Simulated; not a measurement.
# Ag on the Li site in LiF: how the atoms around it move

Ag on the Li site in LiF, a crystal with space group Fm3̄m: neutral, in a supercell of 54 atoms. The atoms were relaxed with PBEsol.

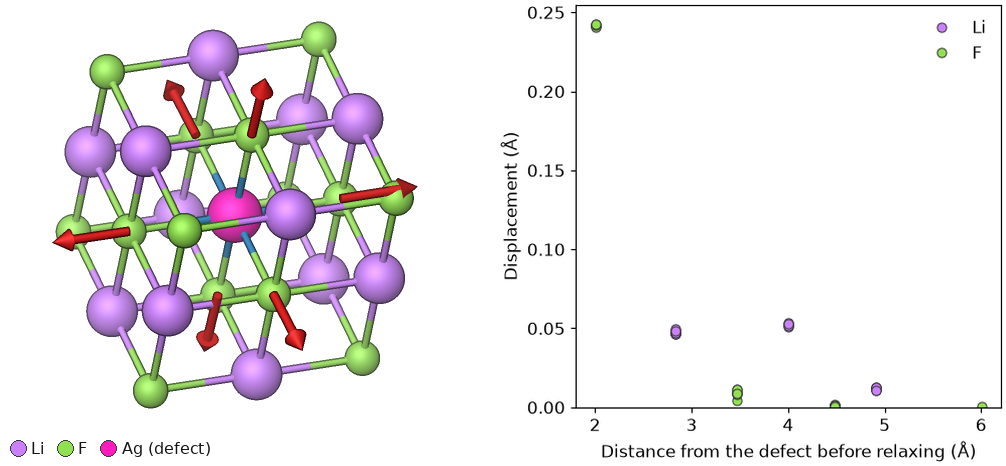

Left: the surroundings of the defect before relaxing, with arrows 6 times as long as the displacements. Right: how far each other atom moves.

The nearest neighbours of the Ag atom are six F. Their distance from it grows from 2.00 to 2.24 Å on average. The largest displacement of another atom is 0.24 Å; beyond 4.2 Å, half the shortest distance between a defect and its periodic image, no atom moves by more than 0.02 Å.

Run time: 28 s on 4 threads of Arm Neoverse V1, shared host (relaxation of atoms, PBEsol, Li26AgF27, 54 atoms, k-mesh 1×1×1, cutoff 420 eV).
